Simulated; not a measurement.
**Run report: AgPt, single-point calculation**

System: AgPt (2 atoms in the cell).
Method: DFT, PBEsol, plane waves, PAW, no spin polarisation.

The structure derives from a Materials Project entry. Figures and captions count atoms from 1; the log counts them from 0 in places.

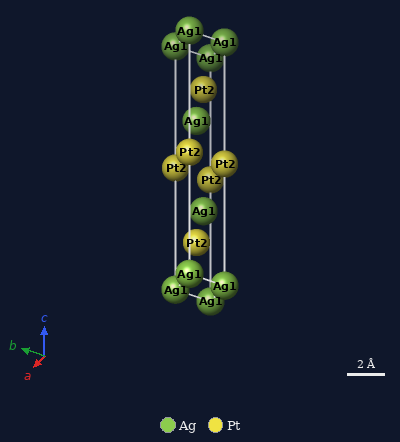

Figure 1. The structure as given in the input (spheres-only view of the cell 3 times as large as that of the calculation, set on its symmetry axes, seen at an oblique angle; atoms are numbered from 1 in the order of the input). An atom can appear more than once, as a periodic image.

## The input
```yaml
crystal:
  lattice:
    - [1.397673434085, 0.8069471334084, 4.7465000803]
    - [-1.397673434085, 0.8069471334084, 4.7465000803]
    - [0.0, -1.613894266817, 4.7465000803]
  atoms:
    - { symbol: Ag, position: [0.0, 0.0, 0.0] }
    - { symbol: Pt, position: [0.5, 0.5, 0.5] }
basis:
  ecutwfc: 420
  ecutrho_ratio: 4
kpoints:
  mp_grid: { grid: [14, 14, 14] }
hamiltonian:
  xc: pbesol
scf:
  occupations: { method: gaussian, width: 0.05 }
  eigensolver: { kind: davidson }
output:
  forces: true
  stress: true
  write_density: true
  write_potential: true
  elf: true
  volumetric_format: npy
accuracy: medium
```

Machine: 4 threads of Arm Neoverse V1, 24 GiB of memory available, shared host.

Command:
```bash
dft run input.yaml --threads 4 --pin off --max-ram 9216MiB --backend cpu --events-out ev --progress --plain --runs-dir out
```

## The program's output
```
basis.fft_grid_basis auto: the FFT boxes are laid along the combinations [[1, -1, 0], [0, 1, 0], [0, -1, 1]] of the cell's own vectors, 2.795, 5.013 and 2.795 Å long. The dense box has 20×36×20 points. Along the cell's own vectors, as sized, it would have 36×36×36, 3.24 times as many. Of the 12 symmetry operations that the crystal satisfies within crystal.symmetry.tolerance (time reversal apart; of a slab, those that keep its plane) the dense box along the cell's own vectors carries 12, and the one as laid loses 8 of those. basis.fft_grid_basis: typed keeps the cell's own vectors: state it where this run's energies or levels are differenced outside the engine with another run's, or held beside a run that keeps those vectors. Those combinations have planes normal to reciprocal vector 3, as the cell's own vectors have. Each planar average written beside output.write_density, output.write_potential has a row for each plane of the box: 20. The volumetric files lie along those combinations, not along the cell's own vectors: a cube or XSF file states them, and fields.json those of NumPy files.
Engine: dft, aarch64-unknown-linux-gnu
Pseudopotentials: kind: paw
Pseudopotential: Ag, paw, valence charge 19, recommended cutoff 420 eV (normal), Ag.paw
Pseudopotential: Pt, paw, valence charge 18, recommended cutoff 420 eV (normal), Pt.paw
Functional definition: PBEsol
  exchange = pbesol_x
  correlation = pbesol_c
Crystal: 2 atoms, lattice volume = 32.120 Å³
Basis set: ecut = 420 eV, 645 PW (Γ), FFT grids on a1−a2, a2, −a2+a3, exchange–correlation on 40×72×40 points (8 copies of the dense FFT grid, shifted against one another)
Bands: 23, of which v1, the nominal top of the filled ones, is band 19 counted from 1 (18 counted from 0)
Symmetry: 12 space group operations
Space group: R-3m (ITA 166), of the structure as read, at distance tolerance 3.2e-5 Å
k-points: 288 of 2744
Non-local potential: Ag, projectors of the file, l = 0: 3, l = 1: 2, l = 2: 2, l = 3: 1
Non-local potential: Pt, projectors of the file, l = 0: 3, l = 1: 2, l = 2: 2, l = 3: 1
PAW form: soft (Blöchl's): semilocal exchange-correlation on the pseudo side does not see the compensation charge
PAW frozen core: Ag, regenerated for the run's functional, and the local potential with it (the file was generated under x = pbe(κ = 0.804, μ = 0.2195149727645171), c = pbe(β = 0.06672455060314922))
PAW frozen core: Pt, regenerated for the run's functional, and the local potential with it (the file was generated under x = pbe(κ = 0.804, μ = 0.2195149727645171), c = pbe(β = 0.06672455060314922))
PAW one-centre angular grid: Ag, 590 points (default); XC on 64 Gauss nodes
PAW one-centre angular grid: Pt, 590 points (default); XC on 64 Gauss nodes
Initial density: superposition of atomic densities (neutral atoms: chi_scale 0, normalization atom), corrected by the library's trained network
Initial wavefunctions: pseudopotential atomic-orbital guess
Functional: x = pbesol(κ = 0.804, μ = 0.12345679012345678), c = pbesol(β = 0.046)
SCF iter   1: F=—  HF=-19906.159571 eV  |F-HF|=—  |Δ(HF+E_count)|=         —  Δρ=9.02e-3  dr2=2.29e-2  ethr=1.77e-3  ⟨swp⟩=7.1  Hψ=26697  notcnv=0
preconditioner: auto → Kerker (q_TF=auto, 2.793 Å⁻¹)  [metal: Δε(μ)=0.009 eV  Ē_g=11.015 eV  σ=0.050 eV  W_gap=0.11  n_scr=16 (ndim 8)  ℏωp=30.0 eV  f_vac=0.000  D(μ)=0.90/eV (n_scr^D=2)]
SCF iter   2: F=—  HF=-19906.153996 eV  |F-HF|=—  |Δ(HF+E_count)|=   5.57e-3  Δρ=3.38e-3  dr2=3.45e-3  ethr=6.18e-5  ⟨swp⟩=3.2  Hψ=14234  notcnv=0  defer=40
SCF iter   3: F=—  HF=-19906.153250 eV  |F-HF|=—  |Δ(HF+E_count)|=   7.47e-4  Δρ=1.12e-3  dr2=4.09e-4  ethr=9.31e-6  ⟨swp⟩=2.9  Hψ=12672  notcnv=0  defer=9
SCF iter   4: F=—  HF=-19906.153184 eV  |F-HF|=—  |Δ(HF+E_count)|=   6.57e-5  Δρ=3.52e-4  dr2=1.09e-4  ethr=1.11e-6  ⟨swp⟩=3.0  Hψ=12705  notcnv=0  defer=4
SCF iter   5: F=—  HF=-19906.153165 eV  |F-HF|=—  |Δ(HF+E_count)|=   1.86e-5  Δρ=1.32e-4  dr2=1.51e-5  ethr=2.94e-7  ⟨swp⟩=2.0  Hψ=12028  notcnv=0  defer=5
iter 6 solved again at ethr=5.66e-10 eV; its pass at ethr=4.08e-8 eV (dr2=2.09e-7 eV) is discarded
SCF iter   6: F=—  HF=-19906.153159 eV  |F-HF|=—  |Δ(HF+E_count)|=   6.53e-6  Δρ=3.26e-5  dr2=2.14e-7  ethr=5.66e-10  ⟨swp⟩=3.0  Hψ=27143  notcnv=0
SCF iter   7: F=-19906.153159 eV  HF=-19906.153159 eV  |F-HF|=4.74e-9  |Δ(HF+E_count)|=   1.86e-8  Δρ=6.44e-6  dr2=1.24e-8  ethr=5.66e-10  ⟨swp⟩=2.0  Hψ=11992  notcnv=0
SCF 1 converged in 7 iterations: F = -19906.153159 eV  dr2 = 1.24e-8
  Residual-converged pass: ⟨swp⟩=5.2  Hψ=26249  notcnv=0  max |occ|·‖R‖ = 1.0e-8 eV (tolerance 1.0e-8 eV)  dr2=1.25e-8  dr2_onsite=6.39e-10  max |Δocc| = 4.5e-9
  greatest PAW one-centre occupation: 1.001 electrons in one spin orbital (limit 2), on the Ag atom at site 0 (counted from 0), in its partial waves of l = 0
```

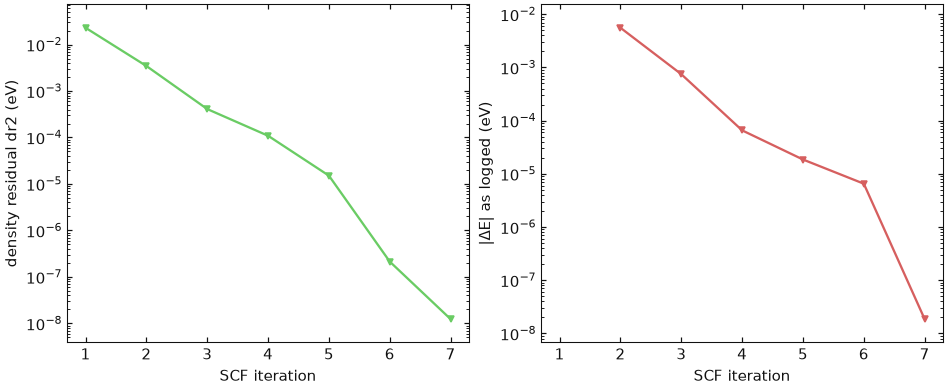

Figure 2. Convergence of the self-consistent field: density residual dr2 and size of the energy change against the SCF iteration. The residual falls at every step.

```
SCF converged after 7 iterations
Free energy (F): -19906.153159 eV
Harris-Foulkes:  -19906.153159 eV  (|F-HF|=4.74e-9)
Internal energy: -19906.152051 eV  (E = F + TS)
E sigma→0 (E₀):  -19906.152605 eV
Entropy (-TS):   -0.001108 eV (-0.554 meV/atom)
Fermi energy:    19.570936 eV
--- Per-component energies (eV) ---
  E_band       = -370.696712
  E_kinetic    = 1164.496319
  E_local      = -3658.533081  (includes V_loc(G=0)·N_el)
  E_nonlocal   = 285.945359
  E_hartree    = 1537.941507
  E_xc         = -443.685301
  E_vxc        = -536.336780  (∫ρ·V_xc dr)
  E_paw        = -13150.901735  (= ΣΔE_a)
  E_vpaw       = -702.150990  (= ΣTr[D̂ρ^β])
  E_aug_tail   = 0.000485  (compensation charges beyond the density's cutoff)
  E_ewald      = -5642.025323
  E_core_change = 0.609720  (= ΣΔE_core)
  E_smearing   = -0.001108  (= −TS)
  E_closure    = 0.000000  (closes the sum)
  Σ components = -19906.153159   (vs F -19906.153159, Δ=0.00e0)
--- Forces (eV/Å), atoms counted from 1 ---
  atom   1  Ag    -0.00000000     0.00000000     0.00000000
  atom   2  Pt     0.00000000     0.00000000    -0.00000000
  max |Σ_I F_I| component: 7.10e-29 eV/Å
--- Stress (GPa, compression-positive) ---
       -4.818329       0.000000       0.000000
        0.000000      -4.818329       0.000000
        0.000000       0.000000      -5.867045
  P = ⅓ Tr σ = -5.1679 GPa (-51.679 kbar)
--- Band table (eV; the first three rows and the last of 288) ---
  k-point 0: bands = ["-78.3039", "-71.9479", "-35.4339", "-35.3719", "-35.3719", "-32.3900", "-32.3900", "-32.3395", "10.9011", "13.2031", "15.1467", "15.1467", "15.5551", "15.9567", "15.9567", "17.2113", "17.2113", "19.1968", "19.1968", "19.2018", "24.1758", "34.7810", "35.3175"]
  k-point 1: bands = ["-78.3029", "-71.9470", "-35.4326", "-35.3811", "-35.3742", "-32.4066", "-32.3941", "-32.3377", "11.0770", "13.3302", "15.0897", "15.2315", "15.6194", "15.8428", "15.9896", "17.0872", "17.2948", "18.2446", "19.1506", "20.3307", "24.2083", "34.9826", "35.4733"]
  k-point 2: bands = ["-78.3001", "-71.9444", "-35.4288", "-35.4069", "-35.3806", "-32.4531", "-32.4056", "-32.3327", "11.5826", "13.6705", "14.9545", "15.4746", "15.5220", "15.8058", "16.0545", "16.7863", "17.5239", "17.5720", "19.0215", "21.5030", "24.3906", "34.6625", "35.9448"]
  k-point 287: bands = ["-78.3038", "-71.9480", "-35.4297", "-35.3718", "-35.3718", "-32.3901", "-32.3901", "-32.3454", "12.0756", "13.0819", "15.1889", "15.2303", "15.2303", "16.1258", "16.4409", "16.4409", "16.7719", "16.7719", "18.8724", "18.8724", "30.8049", "31.9719", "35.6895"]
```

## File rho_z.tsv
```
# z_ang	rho[e/angstrom^3]
# format = dft-planar-average/11
# lattice	1.397673434	0.806947133	4.746500080
# lattice	-1.397673434	0.806947133	4.746500080
# lattice	0.000000000	-1.613894267	4.746500080
# sites	2
# site	47	0.000000000	0.000000000	0.000000000
# site	78	0.000000000	-0.000000000	7.119750120
0.000000	1.543966e0
0.250669	1.483683e0
0.501337	1.325078e0
0.752006	1.128338e0
1.002675	9.671255e-1
1.253343	8.942988e-1
1.504012	9.218112e-1
1.754681	1.021509e0
2.005350	1.141380e0
2.256018	1.231822e0
2.506687	1.264546e0
2.757356	1.231822e0
3.008024	1.141380e0
3.258693	1.021509e0
3.509362	9.218112e-1
3.760030	8.942988e-1
4.010699	9.671255e-1
4.261368	1.128338e0
4.512036	1.325078e0
4.762705	1.483683e0
```

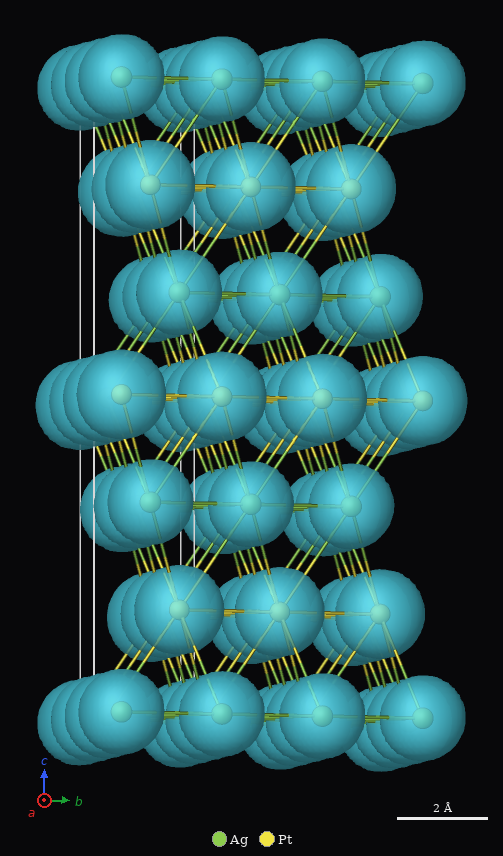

Figure 3. Isosurface of the valence charge density (pseudo) at 0.8 e/Å³ (cyan), seen at an oblique angle. Sticks mark near contacts. The outline is the cell set on symmetry axes. At this value the density breaks into separate islands; it holds about 80 % of the electrons treated as valence (semicore included). It is pinched off along the Ag–Ag (2.80 Å), Pt–Pt (2.80 Å) and Ag–Pt (2.87 Å) contacts. On the grid the lowest density along these lines, outside the cores, is 0.25 e/Å³ (Ag–Ag, 2.80 Å), 0.37 e/Å³ (Pt–Pt, 2.80 Å) and 0.27 e/Å³ (Ag–Pt, 2.87 Å). In a PAW calculation such maps are meaningful between the atoms, not at the nuclei.

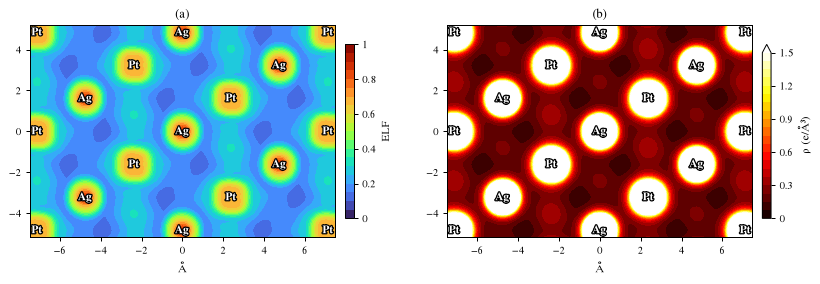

Figure 4. (a) ELF; (b) valence electron density on the (110) plane of the conventional cell. Ag–Pt (2.87 Å): ρ at the midpoint is about 0.27 e/Å³; the ELF is about 0.20 at the midpoint (no localised pair between them). Away from the nuclei the density in this plane falls to 0.11 e/Å³ at its lowest. The strong features right at Ag and Pt lie inside the PAW spheres (semicore, d or f shells) and say nothing about bonding.

## Results in brief

| quantity | value |
| --- | --- |
| outcome | converged |
| space group (tolerance 0.01 Å) | R-3m (166) |
| electrons treated | 37 |
| free energy | −19906.1532 eV |
| Fermi energy | 19.571 eV |
| pressure | −5.17 GPa |
| largest force (length of the vector) | under 0.001 eV/Å |
| wall time | 5.5 s (CPU time 19 s) |
| peak memory | 0.42 GiB |

## Notes

Settings chosen away from the usual ones: scf.eigensolver.kind = "davidson", accuracy = "medium". Spin–orbit coupling is left out, which matters for Pt. The cell is under a tension of 5.2 GPa at this level, so it is not at its equilibrium volume.
